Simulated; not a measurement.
# Angle-resolved view of the (100) face of bcc Ta (10-atom slab), part 2 of 2

How far below the vacuum do the levels of the (100) face of bcc Ta (10-atom slab) lie, and where along the normal do they sit? Spin–orbit coupling is left out of the bands unless a step names it.

DFT, PBEsol, plane-wave PAW, default files, scalar-relativistic.

So far, work function, upper face (eV): step 2 (relaxation) 3.86.

**3. Bands by layer**

This is the main run. States are solved along the surface zone's path and weighed by where they lie along the normal, since photoemission sees the top layers.

input.yaml

```yaml
crystal:
  lattice:
    - [3.30256, 0.0, 0.0]
    - [0.0, 3.30256, 0.0]
    - [0.0, 0.0, 27.86152]
  atoms:
    - { symbol: Ta, position: [1.0, 1.0, 0.7582132562] }
    - { symbol: Ta, position: [0.5, 0.5, 0.7072027177] }
    - { symbol: Ta, position: [1.0, 1.0, 0.6487945878] }
    - { symbol: Ta, position: [0.5, 0.5, 0.588901108] }
    - { symbol: Ta, position: [1.0, 1.0, 0.529633703] }
    - { symbol: Ta, position: [0.5, 0.5, 0.470366297] }
    - { symbol: Ta, position: [1.0, 1.0, 0.411098892] }
    - { symbol: Ta, position: [0.5, 0.5, 0.3512054122] }
    - { symbol: Ta, position: [1.0, 1.0, 0.2927972823] }
    - { symbol: Ta, position: [0.5, 0.5, 0.2417867438] }
kpoints:
  mp_grid: { grid: [12, 12, 1] }
scf:
  occupations: { method: fermi_dirac, width: 0.05 }
  n_extra_bands: 12
hamiltonian:
  xc: pbesol
  pseudopotentials: { kind: paw }
output:
  forces: true
  write_potential: true
  volumetric_format: []
  efg: { contact_densities: true }
  dos:
    projected: true
    de: 0.05
    e_range: [-30, 12]
    method: { smearing: { sigma: 0.15, scheme: gaussian } }
  eigenstates:
    kpoints:
      - [0.5, 0.5, 0.0]
      - [0.475, 0.475, 0.0]
      - [0.45, 0.45, 0.0]
      - [0.425, 0.425, 0.0]
      - [0.4, 0.4, 0.0]
      - [0.375, 0.375, 0.0]
      # [... 40 more points ...]
      - [0.5, 0.42857143, 0.0]
      - [0.5, 0.46428571, 0.0]
    e_range: [-8.0, 4.0]
    unfold:
      supercell_matrix: [[1, 0, 0], [0, 1, 0], [0, 0, 1]]
      layers:
        axis: 3
        edges: [0.098219, 0.322001, 0.419784, 0.580216, 0.677998, 0.90178]
```

Started as:

```sh
$ dft run input.yaml --threads 4 --pin off --max-ram 12288MiB --backend cpu --events-out ev --progress --plain --runs-dir out
```

Numbers of over 12 decimals in the logs are rounded to 6 here.

The log of the run:

```text
[...]
Ta: output.efg is read without spin–orbit coupling, which moves field gradients at and beside such atoms by some per cent and up to a factor of two; PAW files take it under magnetization.noncollinear and magnetization.spin_orbit
[...]
Crystal: 10 atoms, lattice volume = 303.883 Å³
Basis set: ecut = 420 eV, 6005 PW (Γ), exchange–correlation on 48×48×384 points (8 copies of the dense FFT grid, shifted against one another)
Bands: 77, of which v1, the nominal top of the filled ones, is band 65 counted from 1 (64 counted from 0)
Symmetry: 16 space group operations
[...]
k-points: 28 of 144
[...]
SCF iter   1: F=—  HF=-98061.718716 eV  |F-HF|=—  |Δ(HF+E_count)|=         —  Δρ=1.41e-2  dr2=2.79e1  ethr=1.77e-3  ⟨swp⟩=9.3  Hψ=10146  notcnv=0  defer=22
[...]
SCF iter   9: F=-98061.222830 eV  HF=-98061.222830 eV  |F-HF|=2.38e-8  |Δ(HF+E_count)|=   6.33e-8  Δρ=2.30e-6  dr2=6.38e-8  ethr=7.69e-11  ⟨swp⟩=25.4  Hψ=19971  notcnv=0
SCF 1 converged in 9 iterations: F = -98061.222830 eV  dr2 = 6.38e-8
[...]
NSCF: frozen V_eff on 48 k-points
[...]
SCF converged after 9 iterations
Free energy (F): -98061.222830 eV
[...]
Internal energy: -98061.119134 eV  (E = F + TS)
E sigma→0 (E₀):  -98061.170982 eV
Entropy (-TS):   -0.103696 eV (-10.370 meV/atom)
Fermi energy:    9.561844 eV
[...]
--- Forces (eV/Å), atoms counted from 1 ---
  atom   1  Ta    -0.00000000     0.00000000     0.01053207
  atom   2  Ta    -0.00000000    -0.00000000    -0.03876667
  atom   3  Ta    -0.00000000     0.00000000    -0.00682399
  atom   4  Ta    -0.00000000    -0.00000000    -0.21848568
  atom   5  Ta     0.00000000     0.00000000     0.05256387
  atom   6  Ta     0.00000000     0.00000000    -0.05256387
  atom   7  Ta    -0.00000000     0.00000000     0.21848568
  atom   8  Ta    -0.00000000     0.00000000     0.00682399
  atom   9  Ta    -0.00000000    -0.00000000     0.03876667
  atom  10  Ta    -0.00000000     0.00000000    -0.01053207
  max |Σ_I F_I| component: 4.51e-17 eV/Å
--- PAW observables at the nuclei: V_zz in 10²¹ V/m², potentials from the cell's mean, atoms counted from 1 ---
  atom   1  Ta V_zz =   +30.586787   η = 0.0000   by run symmetry: allowed
            electrostatic potential = -14489.187578 V   contact ρ = 8144308.572587 e/Å³
  atom   2  Ta V_zz =   +13.379827   η = 0.0000   by run symmetry: allowed
            electrostatic potential = -14490.381146 V   contact ρ = 8144273.189983 e/Å³
  atom   3  Ta V_zz =    -7.969626   η = 0.0000   by run symmetry: allowed
            electrostatic potential = -14490.125922 V   contact ρ = 8144249.778492 e/Å³
  atom   4  Ta V_zz =    +1.704217   η = 0.0000   by run symmetry: allowed
            electrostatic potential = -14490.161267 V   contact ρ = 8144252.440636 e/Å³
  atom   5  Ta V_zz =    -1.112903   η = 0.0000   by run symmetry: allowed
            electrostatic potential = -14490.256617 V   contact ρ = 8144251.987001 e/Å³
  atom   6  Ta V_zz =    -1.112903   η = 0.0000   by run symmetry: allowed
            electrostatic potential = -14490.256617 V   contact ρ = 8144251.987001 e/Å³
  atom   7  Ta V_zz =    +1.704217   η = 0.0000   by run symmetry: allowed
            electrostatic potential = -14490.161267 V   contact ρ = 8144252.440636 e/Å³
  atom   8  Ta V_zz =    -7.969626   η = 0.0000   by run symmetry: allowed
            electrostatic potential = -14490.125922 V   contact ρ = 8144249.778492 e/Å³
  atom   9  Ta V_zz =   +13.379827   η = 0.0000   by run symmetry: allowed
            electrostatic potential = -14490.381146 V   contact ρ = 8144273.189983 e/Å³
  atom  10  Ta V_zz =   +30.586787   η = 0.0000   by run symmetry: allowed
            electrostatic potential = -14489.187578 V   contact ρ = 8144308.572587 e/Å³
--- Band table (eV; the first three rows and the last of 28) ---
  k-point 0: bands = [... 61 lower, 10.1270, 10.1954, 10.1954, 10.2342, 10.2342, 10.3134, 10.3134, 10.3661, ... 8 higher]
  k-point 1: bands = [... 61 lower, 9.8777, 10.0062, 10.0224, 10.0860, 10.1681, 10.3289, 10.4768, 10.5005, ... 8 higher]
  k-point 2: bands = [... 61 lower, 9.4165, 9.6456, 9.8157, 9.8669, 9.9416, 10.1275, 10.4141, 10.6364, ... 8 higher]
  k-point 27: bands = [... 61 lower, 8.5411, 9.0708, 9.0708, 9.8238, 9.8238, 10.6678, 10.6678, 11.8002, ... 8 higher]
```

The job ended after 74 s (4 threads of AMD EPYC (Zen 3), shared host; peak memory 1.3 GiB).

Reading the cycles: dr2 is the Hartree energy of the density residual (eV), the measure of convergence; HF is the Harris–Foulkes estimate of the energy, which meets the free energy F at convergence.

Numbers from this step:

```yaml
free_energy: -98061.2228 eV
energy_at_zero_smearing: -98061.1710 eV
smearing_term_ts: 0.1037 eV
fermi_energy: 9.562 eV
zero_of_energy: Fermi level
share_of_occupied_states_in_no_projected_shell: 0.0174 of the occupied states in the window
dos_at_the_fermi_level: 12.26 states/eV/cell
work_function_upper_face: 3.866 eV
work_function_lower_face: 3.866 eV
```

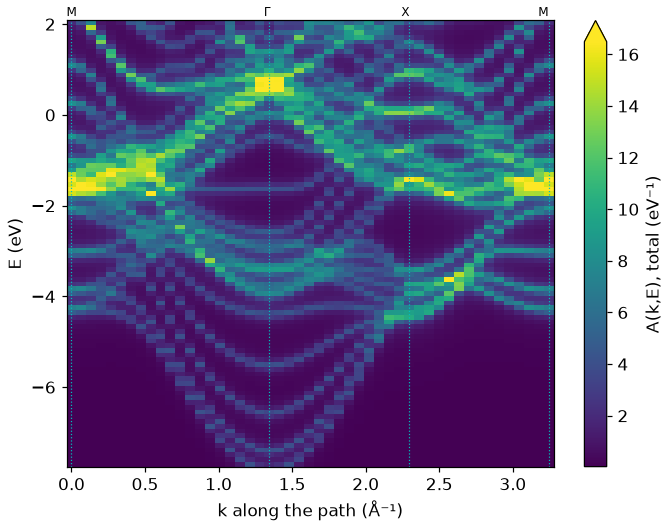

A(k,E), total over k along the path and E. Zero: Fermi level.

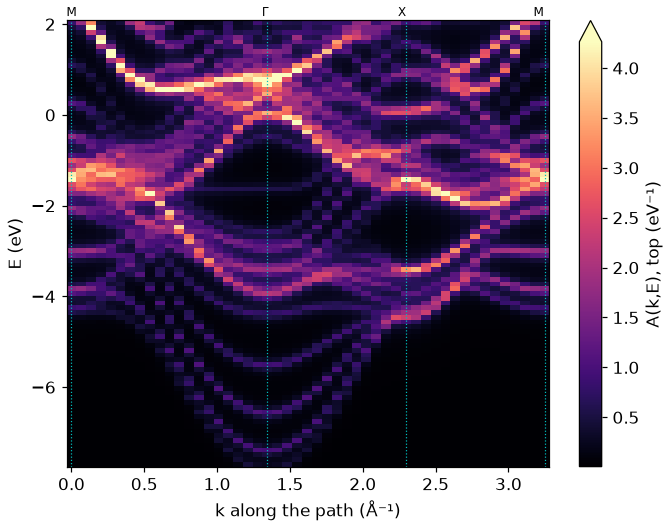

A(k,E), top over k along the path and E. Zero: Fermi level.

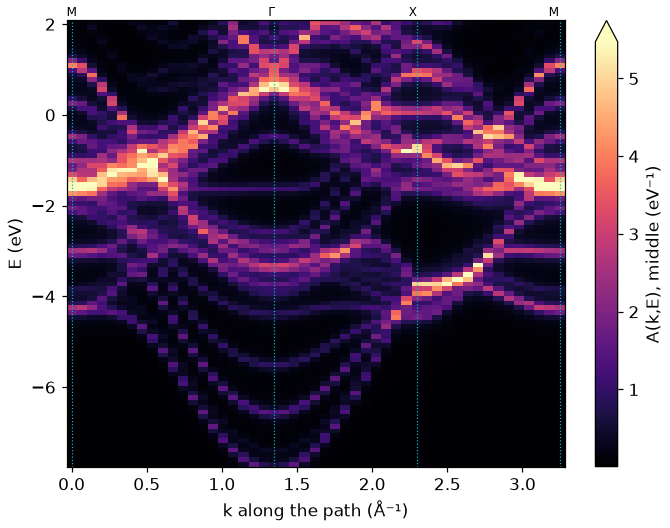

A(k,E), middle over k along the path and E. Zero: Fermi level.

Peaks of A(k,E) at the labelled points: for each region the eleven nearest the zero at most, each over 6 % of that point's highest, and the highest may be left out; weight and spread sum the levels within three half widths or 0.3 eV, so near peaks share levels. Peaks of the spectral function, the first 40 of 85 rows:

```tsv
point	weight on	E (eV)	A (1/eV)	weight near the peak	rms spread of levels (eV)
M	total	-3.86	8.379	2	0
M	total	-3.02	8.187	2	0
M	total	-2.08	9.261	2	0
M	total	-1.64	19.76	10	0.124
M	total	-1.42	20.49	10	0.134
M	total	-1.02	9.909	4	0.132
M	total	-0.5	8.521	2	0
M	total	0.26	8.3	2	0
M	total	1.1	8.178	2	0
M	top	-3.86	1.905	0.463	0
M	top	-3.02	2.055	0.507	0
M	top	-2.08	2.059	0.471	0
M	top	-1.42	4.671	2.039	0.122
M	top	-1.3	4.211	2.413	0.176
M	top	-1.02	2.797	1.317	0.131
M	top	-0.5	1.745	0.406	0
M	top	0.26	1.147	0.27	0
M	top	1.1	0.7	0.158	0
M	middle	-4.28	3.019	0.748	0
M	middle	-3.86	0.786	0.159	0
M	middle	-3.02	2.895	0.717	0
M	middle	-2.08	2.067	0.423	0
M	middle	-1.6	7.483	3.026	0.108
M	middle	-1.42	4.89	2.84	0.119
M	middle	-1.02	2.727	0.9	0.127
M	middle	-0.5	2.451	0.579	0
M	middle	0.26	2.013	0.48	0
M	middle	1.1	4.293	1.074	0
Γ	total	-2.96	5.826	2	0.067
Γ	total	-2.86	5.776	3	0.165
Γ	total	-2.58	4.734	2	0.131
Γ	total	-1.62	4.191	1	0
Γ	total	-0.48	4.507	1	0
Γ	total	0	8.925	2	0.004
Γ	total	0.66	24.59	13	0.153
Γ	total	0.9	13.8	10	0.141
Γ	total	1.38	9.281	2	0
Γ	total	1.72	4.957	1	0
Γ	top	-2.86	1.23	0.585	0.153
Γ	top	-2.58	0.719	0.354	0.128
```

The DOS has structure finer than the step of the table below, so its rows give means over 1 eV, whole bins alone (the curve runs from -9.62 to 1.77 eV). Peaks (eV: height): total -3.0: 11.9, -1.5: 17.0, 0.6: 11.3; Ta 5d -3.0: 9.80, -1.5: 16.3, 0.6: 9.92; Ta 6s -6.0: 1.21, -5.5: 1.62, -4.3: 2.55, 0.0: 1.24; Ta 6p* -0.5: 0.802, 0.0: 1.04, 0.8: 0.860, 1.6: 0.791.

* holds the states left over by the projection beside any projected weight of its own. DOS against E, zero at the Fermi level; means over each step; values in states/eV/cell:

```tsv
E (eV)	total	Ta 5d	Ta 6s	Ta 6p*
-9	0	0	0	0
-8	0.0972	2.1e-4	0.0962	8.2e-4
-7	0.622	0.0118	0.597	0.0133
-6	1.15	0.0920	1.02	0.0372
-5	2.26	0.624	1.57	0.0730
-4	6.48	4.22	2.13	0.129
-3	9.34	7.66	1.48	0.206
-2	8.95	8.41	0.304	0.229
-1	14.9	13.7	0.672	0.558
0	11.0	9.37	0.927	0.744
1	7.87	6.68	0.521	0.673
```

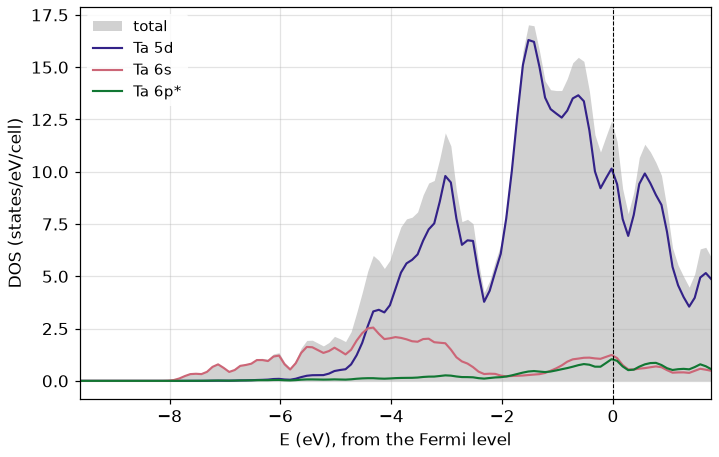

DOS against E.

This run's widths, added to any smearing of the DOS itself: Gaussian 0.2 eV, Lorentzian 0.05 eV plus 0.03 an eV of depth. Table of intensity by binding energy, zero at the Fermi level; values in % of the maximum within 13 eV:

```tsv
binding energy (eV)	21.2 eV	100 eV	900 eV	1486.7 eV	5950 eV
-1	0.739	0.744	0.753	0.754	0.780
0	34.4	33.9	35.2	35.3	36.7
1	85.2	85.4	85.7	85.7	86.6
2	48.7	51.2	48.3	48.1	48.2
3	55.6	56.4	57.3	57.5	60.4
4	26.3	27.8	28.6	28.7	32.8
5	4.38	5.65	6.02	6.12	9.18
6	1.07	1.95	2.15	2.22	4.27
7	0.365	0.889	1.02	1.06	2.29
8	0.174	0.259	0.284	0.291	0.500
9	0.115	0.133	0.137	0.139	0.180
```

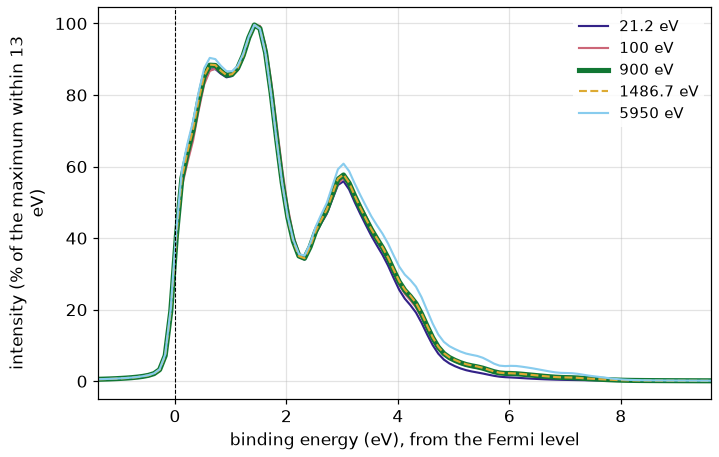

Intensity, plotted against binding energy.

Maxima picked by a test of local sharpness, so broad peaks and shoulders can be missing; peaks within 0.45 eV of a curve's cut are left out. Valence peaks, by row:

```tsv
photon energy (eV)	binding energy (eV)	height (% of the maximum within 13 eV)	main shell	its share (%)
21.2	3	56.1	Ta 5d	99.79
21.2	1.45	100	Ta 5d	99.86
21.2	0.7	87.49	Ta 5d	99.74
100	3	56.82	Ta 5d	97.05
100	1.5	100	Ta 5d	99.49
100	0.7	87.5	Ta 5d	98.52
900	3	57.84	Ta 5d	96.67
900	1.45	100	Ta 5d	99.42
900	0.65	88.64	Ta 5d	98.32
1487	3	57.97	Ta 5d	96.49
1487	1.45	100	Ta 5d	99.38
1487	0.65	88.78	Ta 5d	98.22
5950	3	60.93	Ta 5d	90.98
5950	1.45	100	Ta 5d	98.41
5950	0.65	90.62	Ta 5d	95.39
```

The planar mean, electrostatic potential oscillates, so the rows of the table below give means over windows of 1.6 Å about each position, cut where the curve ends. Its maxima inside the range that stand out by 2 % of the span (Å: eV): 7.5: -10.6, 9.0: -7.44, 10.6: -6.83, 12.3: -7.00, 13.9: -6.94, 15.5: -7.00, 17.3: -6.83, 18.9: -7.44, 20.3: -10.6. Its minima: 6.8: -13.9, 8.1: -13.5, 9.7: -13.2, 11.5: -13.1, 13.1: -13.0, 14.8: -13.0, 16.4: -13.1, 18.1: -13.2, 19.7: -13.5, 21.0: -13.9.

From the Fermi level. The planar mean, electrostatic potential by z; means over each step:

```tsv
z (Å)	planar mean, electrostatic potential (eV)
0.80	3.87
2.40	3.86
4.00	3.69
5.60	-1.13
7.20	-12.1
8.80	-10.3
10.40	-9.82
12.00	-9.88
13.60	-9.88
15.20	-9.90
16.80	-9.88
18.40	-10.2
20.00	-11.7
21.60	-7.50
23.20	3.13
24.80	3.84
26.40	3.87
```

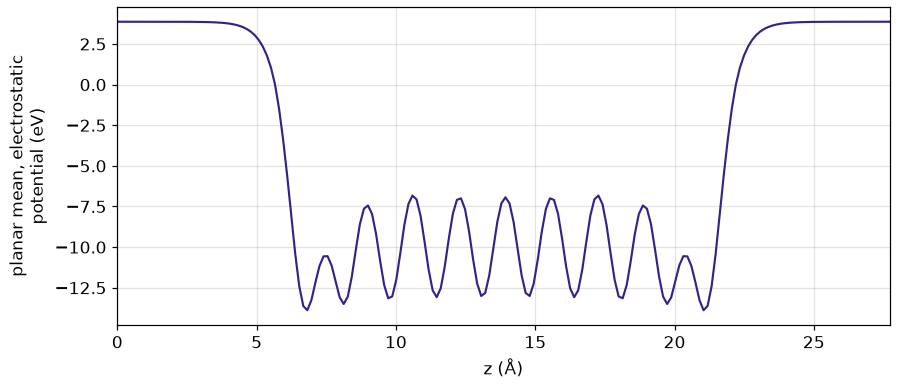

Planar mean, electrostatic potential against z.

Shapes are the site's partial DOS without matrix elements, which overweights lines from ligand s bands. Intensity, Ta L-beta5 against emission energy less the core level's binding energy, zero at the Fermi level; read off at these points:

```tsv
emission energy less the core level's binding energy (eV)	intensity, Ta L-beta5 (% of the unpolarised maximum)
-9.50	12.2
-9.00	13.9
-8.50	16.0
-8.00	18.5
-7.50	21.6
-7.00	25.4
-6.50	30.1
-6.00	35.9
-5.50	42.9
-5.00	51.1
-4.50	60.2
-4.00	69.8
-3.50	79.2
-3.00	87.6
-2.50	94.4
-2.00	98.8
-1.62	100.0
-1.50	99.9
-1.00	97.0
-0.50	90.1
0.00	80.1
0.50	68.7
1.00	57.5
```

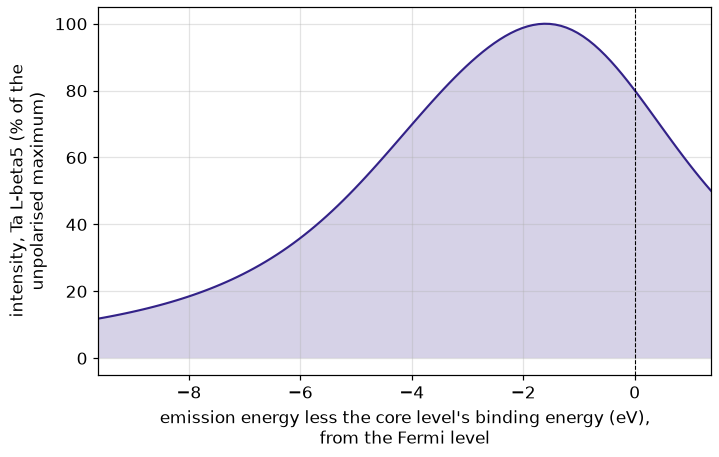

Intensity, Ta L-beta5, plotted against emission energy less the core level's binding energy.

Sums over each group's atoms; left-over states aren't shared out by site. Site centres, by row:

```tsv
group	element	shell	occupied states	centre of occupied part (eV)	centre up to the window's top (eV)
layer 1	Ta	6s	0.9867	-3.332	-2.57
layer 1	Ta	5d	3.86	-1.76	-0.7175
layer 2	Ta	6s	0.807	-4.277	-3.688
layer 2	Ta	5d	4.087	-2.074	-1.602
layer 3	Ta	6s	0.7914	-4.232	-3.686
layer 3	Ta	5d	3.972	-1.941	-1.34
middle	Ta	6s	1.634	-3.983	-3.673
middle	Ta	5d	8.064	-1.727	-1.28
other layers	Ta	6s	4.207	-3.967	-3.413
other layers	Ta	5d	19.94	-1.867	-1.222
```

Window up to 1.8 eV. Shell moments, by row:

```tsv
element	shell	occupied states an atom	centre of occupied part (eV)	rms width of occupied part (eV)	centre up to the window's top (eV)	rms width up to the window's top (eV)
Ta	6s	0.8426	-3.95	1.868	-3.406	2.331
Ta	6p*	0.1642	-1.741	1.588	-0.5916	1.807
Ta	5d	3.993	-1.857	1.237	-1.218	1.586
```

Shapes are the site's partial DOS without matrix elements, which overweights lines from ligand s bands. Emission peaks, by row:

```tsv
line	energy (eV)	height (%)
Ta L-beta5	-1.6	100
```

Recipe: projected DOS times atomic cross section and asymmetry factor (linear light, 54.7° from the polarisation), occupied states only, Fermi edge at 300 K, a Lorentzian width of 0.05 eV growing by 0.03 eV per eV of binding energy, and a resolution of 0.2 eV. Each atom is damped by exp[−depth/(λ cos θ)], θ = 0° from the normal, λ from the universal curve. The files freeze Ta 4f, so the spectra stop above those lines. Curves are cut 10 eV under the photon energy, above any shell that the free atom's threshold puts out of reach, or at the lower edge of the window: 9.7 eV at 21.2 eV, 9.7 eV at 100 eV, 9.7 eV at 900 eV, 9.7 eV at 1486.7 eV and 9.7 eV at 5950 eV. A star in tables and legends marks shells that hold the states left over by the projection (1.7 % of the filled ones), a stand-in for orbitals that the files don't project on. Matrix elements of the solid and inelastic losses aren't modelled, nor non-dipole terms, which matter above 3 keV.

Share of each shell in the spectrum's area (%), by photon energy:

```tsv
shell	21.2 eV	100 eV	900 eV	1486.7 eV	5950 eV
Ta 6s	0.1	3.0	3.5	3.7	9.6
Ta 5d	99.7	96.8	96.2	96.0	89.8
```

Cross sections used, in Mb an electron:

```tsv
shell	21.2 eV	100 eV	900 eV	1486.7 eV	5950 eV
Ta 6s	0.025	0.0085	5.0e-4	2.3e-4	2.0e-5
Ta 5d	5.2	0.059	0.0029	0.0012	4.0e-5
```

Regions along c: top from 18.9 to 25.1 Å, middle from 11.7 to 16.2 Å.

States with weight above 0.08 nearest the zero at M of the zone, within the window kept, -7.8 to 2.1 eV (levels that the program groups as degenerate share a row):

```tsv
E (eV)	weight, total	weight, top	weight, middle
-1.73	2.00	0.14	0.52
-1.66	2.00	0.21	0.31
-1.59	2.00	0.15	1.36
-1.44	2.00	0.61	0.27
-1.41	2.00	0.33	0.56
-1.28	2.00	0.73	0.33
-1.02	2.00	0.58	0.57
-0.49	2.00	0.41	0.58
0.26	2.00	0.27	0.48
1.11	2.00	0.16	1.07
```

States with weight above 0.08 nearest the zero at Γ of the zone, within the window kept, -7.8 to 2.1 eV (levels that the program groups as degenerate share a row):

```tsv
E (eV)	weight, total	weight, top	weight, middle
-0.49	1.00	0.15	0.31
0.00	1.00	0.49	0.00
0.01	1.00	0.49	0.00
0.42	1.00	0.34	0.07
0.45	1.00	0.38	0.01
0.56	2.00	0.14	0.51
0.63	2.00	0.14	0.62
0.67	2.00	0.45	0.71
0.75	2.00	0.80	0.11
0.80	1.00	0.19	0.23
```

States with weight above 0.08 nearest the zero at X of the zone, within the window kept, -7.8 to 2.1 eV (levels that the program groups as degenerate share a row):

```tsv
E (eV)	weight, total	weight, top	weight, middle
-1.43	2.00	0.49	0.24
-1.42	2.00	0.57	0.21
-1.09	2.00	0.46	0.30
-0.81	2.00	0.41	0.94
-0.68	2.00	0.34	0.95
0.05	2.00	0.36	0.50
0.10	2.00	0.44	0.37
0.89	2.00	0.25	0.69
0.95	2.00	0.28	0.57
1.58	2.00	0.23	0.89
```

The largest force component on a free atom is 0.039 eV/Å, a little over the usual target of 0.03 eV/Å. At the Fermi level the DOS is 12.26 states/eV a cell, and on the broadened curves Ta 5d holds 82 % of the total there.

**4. Results**

```json
{"work function": "3.87 eV", "states held at the top": "0.00 eV at Γ (49 % on each face); 0.01 eV at Γ (49 % on each face); 0.45 eV at Γ (38 % on each face); 0.75 eV at Γ (40 % on each face)", "Ta 5d centre of the filled part above −10 eV, from the plotted curve, middle": "-1.77 eV", "Ta 5d centre of the filled part above −10 eV, from the plotted curve, layer 1": "-1.80 eV", "Ta 5d centre of the filled part above −10 eV, from the plotted curve, layer 3": "-1.97 eV"}
```

In words: The Fermi level of the (100) face of bcc Ta (10-atom slab) lies 3.87 eV below the vacuum. 4 levels of weight over 0.3 between −3.0 and 2.1 eV at the labelled points keep to the outer layers (over 36 % in the top region, under 6 % in the middle), as surface states do; of these the nearest to the zero is at 0.00 eV (Γ). At 21.2 eV the valence spectrum has its highest listed peaks within 9.25 eV at 0.7 eV (Ta 5d), 1.4 eV (Ta 5d) and 3.0 eV (Ta 5d). At 1486.7 eV the valence spectrum has its highest listed peaks within 9.25 eV at 0.7 eV (Ta 5d), 1.4 eV (Ta 5d) and 3.0 eV (Ta 5d). The shell named is the one with most of the intensity, cross sections included, not always the one with most states there. Small or evenly spaced maxima in the DOS and spectra can be ripples of the k-mesh or the slab's few quantum-well levels. Spin–orbit coupling is left out, which matters for the heavy atoms here.

[Logs are printed without paths, hosts, clocks, repeated set-up lines and the standing remarks that a program may print on its own settings, such as how far it seeks lower states.]

[Hosts, paths, dates, database ids (printed as entryN), source tags and the programs' standing remarks are cut or masked in the printed files.]

[Maps of the electrostatic potential energy from the program leave out the sawtooth potential of an applied field or a dipole correction, so their vacuum need not be flat; work functions include it.]
